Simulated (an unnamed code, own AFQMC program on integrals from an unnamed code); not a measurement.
# Cl+ (singlet): quantum Monte Carlo beside coupled cluster, 6-31G

How near does AFQMC come to the top of the ladder for Cl+ (singlet)?

Method: 6-31G, frozen cores; program: unnamed code, Gaussian basis, and an in-house AFQMC program on its integrals; all values are calculated.

The runs, in order: Full CI; PBE (unrestricted); r2SCAN (unrestricted); PBE0 (unrestricted); B3LYP (unrestricted); wB97M-V (unrestricted); B2PLYP (unrestricted); CCSD(T) on RHF; Full CI; CCSDT(Q) on RHF; CCSDTQ on RHF; Phaseless AFQMC, CISD trial on RHF; Phaseless AFQMC, single-determinant trial on RHF; Free-projection AFQMC, CISD trial on RHF; Phaseless AFQMC, CISD trial on RHF; Phaseless AFQMC, CID trial on RHF; UHF; CCSD(T) on UHF; Full CI; CCSDT(Q) on UHF; CCSDTQ on UHF; Phaseless AFQMC, CISD trial on UHF; Phaseless AFQMC, single-determinant trial on UHF; Free-projection AFQMC, CISD trial on UHF; Phaseless AFQMC, first-order trial on UHF; Phaseless AFQMC, CISD trial on UHF.

3 further runs of the same task are left out: 3 that didn't finish.

### 1 The atom

A free atom, in its lowest state of this spin that the program finds.

1 atom, charge 1, spin multiplicity 1.

### 2 Full CI

in.yaml

```yaml
crystal:
  periodic: [false, false, false]
  atoms:
    - {symbol: Cl, position_ang: [0.000000, 0.000000, 0.000000]}
basis:
  gaussian: {orbitals: 6-31G}
total_charge: 1
correlation: {method: fci, electrons: outside_noble_gas}
```

On the command line:

```bash
> dft run in.yaml --threads 1 --pin off --events-out ev --progress --plain --max-ram 1382MiB
```

Log, cut to the lines that bear on the results:

```text
Functional definition: HF
  name "HF"
  cite "Fock, Z. Phys. 61, 126 (1930) doi:10.1007/BF01340294"
  parent pbe
[...]
78 factors; integrals over basis functions are off by at most 2.2e-8 eV
[...]
mean field -12487.64952608 eV, -458.9126556504 hartree, gradient 7.9e-7 eV, S^2 0.000000; 3 other end points of the search recorded, 0 dependent functions left out; unrestricted orbitals would lower it
[...]
unrestricted determinant -12489.39023650 eV, -458.9766255787 hartree, S^2 1.0000
5 core orbitals not correlated: weight in the atoms' cores, before any rotation towards them, 1.000 or more for the frozen orbitals, at most 0.000 for the correlated occupied ones
reference -12487.64952608 eV, -458.9126556504 hartree; 3, 3 occupied and 5, 5 virtual orbitals, 78 factors
state -12488.98595473 eV, -458.9617684977 hartree
WARN: the method's energy lies above the unrestricted determinant's, so it is not that of the lowest state
Total energy: -12488.98595473 eV, -458.9617684977 hartree
```

Run time: 0.65 s. Hardware: 1 thread of Arm Neoverse V1, shared host.

From the report: 400 determinants, symmetry Ag. The report marks this result as in doubt.

### 3 PBE (unrestricted)

in.yaml: that of step 2 with these lines changed.

```diff
@@ -7,2 +7,4 @@
 total_charge: 1
-correlation: {method: fci, electrons: outside_noble_gas}
+magnetization: {spin_polarized: true, initial_magnetization: 0}
+hamiltonian: {xc: {name: PBE}}
+output: {orbitals: {seedname: orbitals}}
```

Launched as before.

Log, cut to the lines that bear on the results:

```text
Functional definition: PBE
  name "PBE"
  cite "Perdew, Burke & Ernzerhof, Phys. Rev. Lett. 77, 3865 (1996) doi:10.1103/PhysRevLett.77.3865"
  parent pbe
[...]
59 factors; integrals over basis functions are off by at most 1.4e-4 eV
[...]
mean field -12501.58653255 eV, -459.4248311916 hartree, gradient 5.2e-5 eV, S^2 1.000000; 8 other end points of the search recorded, 0 dependent functions left out
reference -12501.58654938 eV, -459.4248318099 hartree; 8, 8 occupied and 5, 5 virtual orbitals, 59 factors
Total energy: -12501.58654938 eV, -459.4248318099 hartree
```

Wall time 0.75 s (1 thread of Arm Neoverse V1, shared host).

From the report: ⟨S²⟩ of the determinant 1.000 (pure singlet: 0.00). The determinant is far from a pure spin state, so its energy mixes those of several spin states (harmless only where they are near-degenerate, as at dissociation).

### 4 r2SCAN (unrestricted)

in.yaml: that of step 3 with these lines changed.

```diff
@@ -8,3 +8,2 @@
 magnetization: {spin_polarized: true, initial_magnetization: 0}
-hamiltonian: {xc: {name: PBE}}
-output: {orbitals: {seedname: orbitals}}
+hamiltonian: {xc: {name: r2SCAN}}
```

Launched as before.

Log, cut to the lines that bear on the results:

```text
Functional definition: r2SCAN
  name "r2SCAN"
  cite "Furness, Kaplan, Ning, Perdew & Sun, J. Phys. Chem. Lett. 11, 8208 (2020) doi:10.1021/acs.jpclett.0c02405"
  cite "Furness, Kaplan, Ning, Perdew & Sun, J. Phys. Chem. Lett. 11, 9248 (2020) doi:10.1021/acs.jpclett.0c03077"
  parent r2scan
[...]
59 factors; integrals over basis functions are off by at most 1.4e-4 eV
[...]
mean field -12505.83713755 eV, -459.5810380441 hartree, gradient 4.0e-6 eV, S^2 1.000001; 7 other end points of the search recorded, 0 dependent functions left out
reference -12505.83714207 eV, -459.5810382100 hartree; 8, 8 occupied and 5, 5 virtual orbitals, 59 factors
Total energy: -12505.83714207 eV, -459.5810382100 hartree
```

It took 2.4 s on 1 thread of Arm Neoverse V1, shared host.

From the report: ⟨S²⟩ of the determinant 1.000 (pure singlet: 0.00). The determinant is far from a pure spin state, so its energy mixes those of several spin states (harmless only where they are near-degenerate, as at dissociation).

### 5 PBE0 (unrestricted)

in.yaml: that of step 4 with these lines changed.

```diff
@@ -8,2 +8,3 @@
 magnetization: {spin_polarized: true, initial_magnetization: 0}
-hamiltonian: {xc: {name: r2SCAN}}
+hamiltonian: {xc: {name: PBE0}}
+output: {orbitals: {seedname: orbitals}}
```

Launched as before.

Log, cut to the lines that bear on the results:

```text
Functional definition: PBE0
  name "PBE0"
  cite "Adamo & Barone, J. Chem. Phys. 110, 6158 (1999) doi:10.1063/1.478522"
  cite "Perdew, Burke & Ernzerhof, Phys. Rev. Lett. 77, 3865 (1996) doi:10.1103/PhysRevLett.77.3865"
  parent pbe
[...]
59 factors; integrals over basis functions are off by at most 1.4e-4 eV
[...]
mean field -12502.65974104 eV, -459.4642708761 hartree, gradient 6.3e-5 eV, S^2 1.000000; 5 other end points of the search recorded, 0 dependent functions left out
reference -12502.65975368 eV, -459.4642713405 hartree; 8, 8 occupied and 5, 5 virtual orbitals, 59 factors
Total energy: -12502.65975368 eV, -459.4642713405 hartree
```

It took 0.45 s on 1 thread of Arm Neoverse V1, shared host.

From the report: ⟨S²⟩ of the determinant 1.000 (pure singlet: 0.00). The determinant is far from a pure spin state, so its energy mixes those of several spin states (harmless only where they are near-degenerate, as at dissociation).

### 6 B3LYP (unrestricted)

in.yaml: that of step 5 with these lines changed.

```diff
@@ -8,3 +8,2 @@
 magnetization: {spin_polarized: true, initial_magnetization: 0}
-hamiltonian: {xc: {name: PBE0}}
-output: {orbitals: {seedname: orbitals}}
+hamiltonian: {xc: {name: B3LYP}}
```

Same command.

Log, cut to the lines that bear on the results:

```text
Functional definition: B3LYP
  name "B3LYP"
  cite "Stephens, Devlin, Chabalowski & Frisch, J. Phys. Chem. 98, 11623 (1994) doi:10.1021/j100096a001"
  cite "Becke, Phys. Rev. A 38, 3098 (1988) doi:10.1103/PhysRevA.38.3098"
  cite "Lee, Yang & Parr, Phys. Rev. B 37, 785 (1988) doi:10.1103/PhysRevB.37.785"
  cite "Vosko, Wilk & Nusair, Can. J. Phys. 58, 1200 (1980) doi:10.1139/p80-159"
[...]
59 factors; integrals over basis functions are off by at most 1.4e-4 eV
[...]
mean field -12507.21945492 eV, -459.6318372703 hartree, gradient 4.6e-5 eV, S^2 1.000000; 5 other end points of the search recorded, 0 dependent functions left out
reference -12507.21957981 eV, -459.6318418600 hartree; 8, 8 occupied and 5, 5 virtual orbitals, 59 factors
Total energy: -12507.21957981 eV, -459.6318418600 hartree
```

Wall time 0.57 s (1 thread of Arm Neoverse V1, shared host).

From the report: ⟨S²⟩ of the determinant 1.000 (pure singlet: 0.00). The determinant is far from a pure spin state, so its energy mixes those of several spin states (harmless only where they are near-degenerate, as at dissociation).

### 7 wB97M-V (unrestricted)

in.yaml: that of step 6 with these lines changed.

```diff
@@ -8,2 +8,3 @@
 magnetization: {spin_polarized: true, initial_magnetization: 0}
-hamiltonian: {xc: {name: B3LYP}}
+hamiltonian: {xc: {name: wB97M-V}}
+output: {orbitals: {seedname: orbitals}}
```

Launched as before.

Log, cut to the lines that bear on the results:

```text
Functional definition: wB97M-V
  name "wB97M-V"
  cite "Mardirossian & Head-Gordon, J. Chem. Phys. 144, 214110 (2016) doi:10.1063/1.4952647"
  cite "Becke, J. Chem. Phys. 107, 8554 (1997) doi:10.1063/1.475007"
  cite "Vydrov & Van Voorhis, J. Chem. Phys. 133, 244103 (2010) doi:10.1063/1.3521275"
  # Of w^i u^j: cxij and so on, Table III.
[...]
  gx(w, u) = 1 - cx + cx01*u + cx10*w
[...]
59 factors; integrals over basis functions are off by at most 1.4e-4 eV
28 factors; integrals over basis functions are off by at most 5.7e-6 eV
[...]
mean field -12506.19340359 eV, -459.5941305795 hartree, gradient 3.8e-5 eV, S^2 1.000000; 4 other end points of the search recorded, 0 dependent functions left out
reference -12506.19342135 eV, -459.5941312321 hartree; 8, 8 occupied and 5, 5 virtual orbitals, 59 factors
Total energy: -12506.19342135 eV, -459.5941312321 hartree
```

Wall time 1.7 s (1 thread of Arm Neoverse V1, shared host).

From the report: ⟨S²⟩ of the determinant 1.000 (pure singlet: 0.00). The determinant is far from a pure spin state, so its energy mixes those of several spin states (harmless only where they are near-degenerate, as at dissociation).

### 8 B2PLYP (unrestricted)

in.yaml: that of step 7 with these lines changed.

```diff
@@ -8,3 +8,3 @@
 magnetization: {spin_polarized: true, initial_magnetization: 0}
-hamiltonian: {xc: {name: wB97M-V}}
-output: {orbitals: {seedname: orbitals}}
+hamiltonian: {xc: {name: B2PLYP}}
+correlation: {electrons: outside_noble_gas}
```

The command is unchanged.

Log, cut to the lines that bear on the results:

```text
Functional definition: B2PLYP
  name "B2PLYP"
  cite "Grimme, J. Chem. Phys. 124, 034108 (2006) doi:10.1063/1.2148954"
  cite "Becke, Phys. Rev. A 38, 3098 (1988) doi:10.1103/PhysRevA.38.3098"
  cite "Lee, Yang & Parr, Phys. Rev. B 37, 785 (1988) doi:10.1103/PhysRevB.37.785"
[...]
59 factors; integrals over basis functions are off by at most 1.4e-4 eV
[...]
mean field -12502.27622862 eV, -459.4501770544 hartree, gradient 1.3e-6 eV, S^2 1.000001; 4 other end points of the search recorded, 0 dependent functions left out
5 core orbitals not correlated: weight in the atoms' cores, before any rotation towards them, 1.000 or more for the frozen orbitals, at most 0.000 for the correlated occupied ones
reference -12502.27630777 eV, -459.4501799633 hartree; 3, 3 occupied and 5, 5 virtual orbitals, 59 factors
second order -0.47432203 eV of doubles, -0.00000000 eV of singles
Total energy: -12502.40437472 eV, -459.4548863368 hartree
```

It took 0.85 s on 1 thread of Arm Neoverse V1, shared host.

From the report: ⟨S²⟩ of the determinant 1.000 (pure singlet: 0.00). The determinant is far from a pure spin state, so its energy mixes those of several spin states (harmless only where they are near-degenerate, as at dissociation).

### 9 CCSD(T) on RHF

in.yaml

```yaml
crystal:
  periodic: [false, false, false]
  atoms:
    - {symbol: Cl, position_ang: [0.000000, 0.000000, 0.000000]}
basis:
  gaussian: {orbitals: 6-31G}
total_charge: 1
magnetization: {spin_polarized: false}
correlation: {method: ccsd_t, electrons: outside_noble_gas, hamiltonian_folder: ham}
```

The command is unchanged.

Log, cut to the lines that bear on the results:

```text
Functional definition: HF
  name "HF"
  cite "Fock, Z. Phys. 61, 126 (1930) doi:10.1007/BF01340294"
  parent pbe
[...]
59 factors; integrals over basis functions are off by at most 1.4e-4 eV
[...]
mean field -12487.64952878 eV, -458.9126557497 hartree, gradient 7.8e-7 eV, S^2 0.000000; 3 other end points of the search recorded, 0 dependent functions left out; unrestricted orbitals would lower it
[...]
unrestricted determinant -12489.39023944 eV, -458.9766256867 hartree, S^2 1.0000
[...]
reference -12487.64952878 eV, -458.9126557497 hartree; 3, 3 occupied and 5, 5 virtual orbitals, 59 factors
second order -0.66806366 eV of doubles, -0.00000000 eV of singles
cycle   1  -0.85248602 eV  change   -1.8e-1 eV  update   4.6e-2
[...]
cycle  11  -1.25257502 eV  change    1.7e-6 eV  update   4.1e-7
perturbative correction -0.06598706 eV, -0.0024249796 hartree
WARN: the method's energy lies above the unrestricted determinant's, so it is not that of the lowest state
Total energy: -12488.96809085 eV, -458.9611120121 hartree
```

Wall time 0.18 s (1 thread of Arm Neoverse V1, shared host).

From the report: correlation -1.3186 eV; T1 0.002; largest double amplitude 0.42. The report marks this result as in doubt.

This run also writes the integrals to the folder ham.

### 10 Full CI

in.yaml

```yaml
hamiltonian:
  integrals:
    folder: ../ham
correlation: {method: fci}
```

The command is unchanged.

Log:

```text
Functional definition: HF
  name "HF"
  cite "Fock, Z. Phys. 61, 126 (1930) doi:10.1007/BF01340294"
  parent pbe
  exchange = exact_x
  correlation = 0
reference -12487.64952878 eV, -458.9126557497 hartree; 3, 3 occupied and 5, 5 virtual orbitals, 59 factors
state -12488.98594543 eV, -458.9617681560 hartree
Total energy: -12488.98594543 eV, -458.9617681560 hartree
```

It took 0.09 s on 1 thread of Arm Neoverse V1, shared host.

From the report: 400 determinants.

### 11 CCSDT(Q) on RHF

in.yaml

```yaml
crystal:
  periodic: [false, false, false]
  atoms:
    - {symbol: Cl, position_ang: [0.000000, 0.000000, 0.000000]}
basis:
  gaussian: {orbitals: 6-31G}
total_charge: 1
magnetization: {spin_polarized: false}
correlation: {method: ccsdt_q, electrons: outside_noble_gas}
```

Launched as before.

Log, cut to the lines that bear on the results:

```text
Functional definition: HF
  name "HF"
  cite "Fock, Z. Phys. 61, 126 (1930) doi:10.1007/BF01340294"
  parent pbe
[...]
78 factors; integrals over basis functions are off by at most 2.2e-8 eV
[...]
mean field -12487.64952608 eV, -458.9126556504 hartree, gradient 7.9e-7 eV, S^2 0.000000; 3 other end points of the search recorded, 0 dependent functions left out; unrestricted orbitals would lower it
[...]
unrestricted determinant -12489.39023650 eV, -458.9766255787 hartree, S^2 1.0000
[...]
reference -12487.64952608 eV, -458.9126556504 hartree; 3, 3 occupied and 5, 5 virtual orbitals, 78 factors
second order -0.66807582 eV of doubles, -0.00000000 eV of singles
cycle   1  -0.85249809 eV  change   -1.8e-1 eV  update   4.6e-2
[...]
cycle  14  -1.32644431 eV  change    2.7e-7 eV  update   1.9e-7
perturbative correction -0.00941138 eV, -0.0003458617 hartree
WARN: the method's energy lies above the unrestricted determinant's, so it is not that of the lowest state
Total energy: -12488.98538176 eV, -458.9617474415 hartree
```

Run time: 0.27 s. Hardware: 1 thread of Arm Neoverse V1, shared host.

From the report: correlation -1.3359 eV; T1 0.002; largest double amplitude 0.48. The report marks this result as in doubt.

### 12 CCSDTQ on RHF

in.yaml: that of step 11 with these lines changed.

```diff
@@ -8,2 +8,2 @@
 magnetization: {spin_polarized: false}
-correlation: {method: ccsdt_q, electrons: outside_noble_gas}
+correlation: {method: ccsdtq, electrons: outside_noble_gas}
```

Launched as before.

Log, cut to the lines that bear on the results:

```text
Functional definition: HF
  name "HF"
  cite "Fock, Z. Phys. 61, 126 (1930) doi:10.1007/BF01340294"
  parent pbe
[...]
78 factors; integrals over basis functions are off by at most 2.2e-8 eV
[...]
mean field -12487.64952608 eV, -458.9126556504 hartree, gradient 7.9e-7 eV, S^2 0.000000; 3 other end points of the search recorded, 0 dependent functions left out; unrestricted orbitals would lower it
[...]
unrestricted determinant -12489.39023650 eV, -458.9766255787 hartree, S^2 1.0000
[...]
reference -12487.64952608 eV, -458.9126556504 hartree; 3, 3 occupied and 5, 5 virtual orbitals, 78 factors
second order -0.66807582 eV of doubles, -0.00000000 eV of singles
cycle   1  -0.85249809 eV  change   -1.8e-1 eV  update   4.6e-2
[...]
cycle  17  -1.33645679 eV  change   -2.4e-7 eV  update   4.6e-8
WARN: the method's energy lies above the unrestricted determinant's, so it is not that of the lowest state
Total energy: -12488.98598286 eV, -458.9617695315 hartree
```

It took 0.57 s on 1 thread of Arm Neoverse V1, shared host.

From the report: correlation -1.3365 eV; T1 0.002; largest double amplitude 0.49. The report marks this result as in doubt.

### 13 Phaseless AFQMC, CISD trial on RHF

It reads the integrals that the CCSD(T) run on this determinant wrote.

On the command line:

```bash
> afqmc ham --method phaseless --trial cisd --walkers 200 --populations 1 --least-time 40 --time-step 0.005 --steps-per-block 50 --equilibration-blocks 28 --max-blocks 300 --target-error 0.00029 --factor-cut 1e-05 --seed 1714 --release-times 0.24,0.51,0.99,1.62,2.4 --release-step 0.03 --release-every 4 --taylor-order 6
```

Log:

```text
orbitals 8  electrons 3 3  factors 29 of 59
reference energy -458.91265575 Eh
CCSD correlation -0.04603112 Eh in 20 cycles, weight of the determinant in the CISD state 0.7344
energy of the start -458.958687 Eh
 block  time / (1/Eh)  mean weight  energy / Eh
     1     0.250  1.0000  -458.958645
     2     0.500  1.0001  -458.958726
     3     0.750  1.0003  -458.958716
     4     1.000  1.0000  -458.959018
     5     1.250  0.9996  -458.958841
     6     1.500  0.9997  -458.958930
     7     1.750  0.9999  -458.958926
     8     2.000  1.0000  -458.959336
     9     2.250  1.0001  -458.959275
    10     2.500  0.9993  -458.959470
    13     3.250  0.9995  -458.958764
    17     4.250  0.9999  -458.958922
    21     5.250  0.9999  -458.960176
    25     6.250  1.0001  -458.959984
    29     7.250  0.9999  -458.959187
    33     8.250  1.0005  -458.960871
    37     9.250  0.9999  -458.960481
    41    10.250  0.9991  -458.961564
    45    11.250  0.9995  -458.960971
    49    12.250  0.9989  -458.962632
    53    13.250  1.0017  -458.962442
    57    14.250  1.0000  -458.960905
    61    15.250  1.0000  -458.960820
    65    16.250  1.0005  -458.960553
    69    17.250  1.0008  -458.961714
    73    18.250  1.0010  -458.959497
    77    19.250  0.9986  -458.959751
    81    20.250  0.9995  -458.961489
    85    21.250  1.0001  -458.961015
    89    22.250  0.9994  -458.960729
    93    23.250  1.0002  -458.961683
    97    24.250  1.0012  -458.961348
   101    25.250  1.0000  -458.961391
   105    26.250  1.0002  -458.961528
   109    27.250  1.0001  -458.961440
   113    28.250  1.0005  -458.962530
   117    29.250  1.0005  -458.962109
   121    30.250  0.9952  -458.962467
   125    31.250  1.0003  -458.961750
   129    32.250  1.0009  -458.961008
   133    33.250  0.9998  -458.961234
   137    34.250  1.0002  -458.961319
   141    35.250  0.9994  -458.962955
   145    36.250  1.0007  -458.959323
   149    37.250  1.0006  -458.963160
   153    38.250  1.0001  -458.960979
   157    39.250  0.9975  -458.960891
   161    40.250  0.9994  -458.963187
   165    41.250  1.0005  -458.960760
   169    42.250  1.0000  -458.960691
   173    43.250  0.9997  -458.960994
   177    44.250  0.9999  -458.959829
   181    45.250  1.0006  -458.960210
   185    46.250  0.9989  -458.962593
blocks merged  error / Eh  count
     1  0.000065  160
     2  0.000080  80
     4  0.000089  40
     8  0.000111  20
    16  0.000119  10
released: time / (1/Eh)  energy / Eh  error  mean overlap
  0.24  -458.961174  0.000155  1.0005
  0.51  -458.961271  0.000177  0.9943
  0.99  -458.961149  0.000166  0.9973
  1.62  -458.961443  0.000186  1.0131
  2.40  -458.961701  0.000271  1.0255
energy -458.961211 +/- 0.000111 Eh
```

Energy -12488.9708 ± 0.0030 eV. Caveats: constraint bias not in the error; above unrestricted.

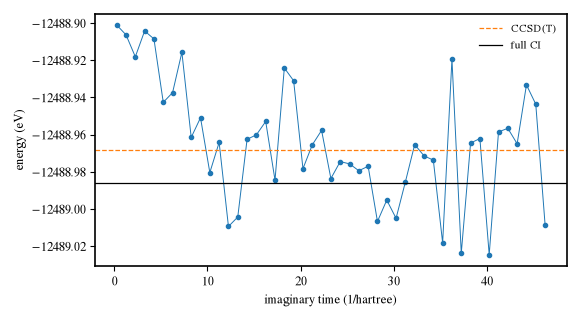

Block energies along the walk.

### 14 Phaseless AFQMC, single-determinant trial on RHF

It reads the integrals that the CCSD(T) run on this determinant wrote.

On the command line:

```bash
> afqmc ham --method phaseless --trial hf --walkers 400 --populations 1 --least-time 40 --time-step 0.005 --steps-per-block 20 --equilibration-blocks 112 --max-blocks 600 --target-error 0.00087 --factor-cut 1e-05 --seed 1543 --taylor-order 6
```

Log:

```text
orbitals 8  electrons 3 3  factors 29 of 59
reference energy -458.91265575 Eh
CCSD correlation -0.04603112 Eh in 20 cycles, weight of the determinant in the CISD state 0.7344
energy of the start -458.912656 Eh
 block  time / (1/Eh)  mean weight  energy / Eh
     1     0.100  1.0000  -458.917683
     2     0.200  1.0001  -458.922120
     3     0.300  1.0005  -458.925778
     4     0.400  0.9997  -458.928672
     5     0.500  1.0004  -458.931437
     6     0.600  1.0005  -458.933051
     7     0.700  1.0000  -458.934615
     8     0.800  0.9999  -458.936769
     9     0.900  1.0000  -458.938973
    10     1.000  1.0004  -458.941386
    18     1.800  1.0000  -458.947199
    35     3.500  0.9998  -458.950007
    52     5.200  1.0002  -458.951349
    69     6.900  1.0004  -458.950559
    86     8.600  0.9992  -458.952617
   103    10.300  0.9998  -458.958594
   120    12.000  0.9990  -458.950007
   137    13.700  1.0006  -458.967205
   154    15.400  0.9992  -458.972719
   171    17.100  0.9998  -458.967601
   188    18.800  0.9998  -458.977526
   205    20.500  0.9996  -458.973148
   222    22.200  1.0002  -458.974034
   239    23.900  0.9993  -458.948985
   256    25.600  0.9999  -458.973485
   273    27.300  1.0001  -458.976456
   290    29.000  1.0003  -458.966360
   307    30.700  1.0000  -458.969469
   324    32.400  0.9998  -458.962982
   341    34.100  0.9994  -458.971471
   358    35.800  0.9999  -458.965638
   375    37.500  1.0001  -458.971725
   392    39.200  0.9994  -458.966741
   409    40.900  1.0002  -458.980053
   426    42.600  1.0001  -458.972770
   443    44.300  1.0002  -458.972605
   460    46.000  1.0008  -458.958276
   477    47.700  0.9994  -458.957107
   494    49.400  1.0005  -458.981375
   511    51.100  0.9995  -458.964899
   528    52.800  1.0003  -458.987717
   545    54.500  1.0002  -458.974515
   562    56.200  1.0009  -458.974746
   579    57.900  0.9997  -458.976246
   596    59.600  0.9996  -458.968520
   613    61.300  1.0003  -458.963310
   630    63.000  1.0003  -458.970429
   647    64.700  0.9998  -458.977846
   664    66.400  1.0006  -458.981125
   681    68.100  1.0003  -458.978105
   698    69.800  1.0003  -458.978943
blocks merged  error / Eh  count
     1  0.000404  600
     2  0.000514  300
     4  0.000638  150
     8  0.000793  75
    16  0.000995  37
    32  0.000952  18
    64  0.001310  9
energy -458.972474 +/- 0.000995 Eh
```

Energy -12489.2773 ± 0.0271 eV. Caveats: constraint bias not in the error; above unrestricted.

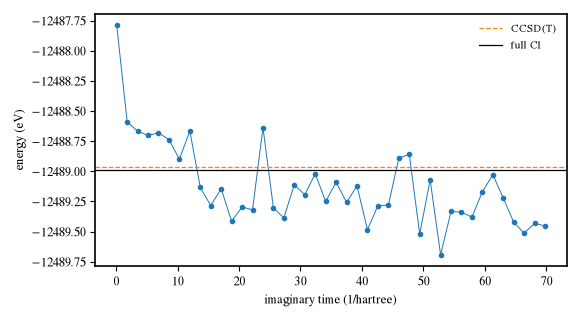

Block energies along the walk.

[end of part 1 of 3]
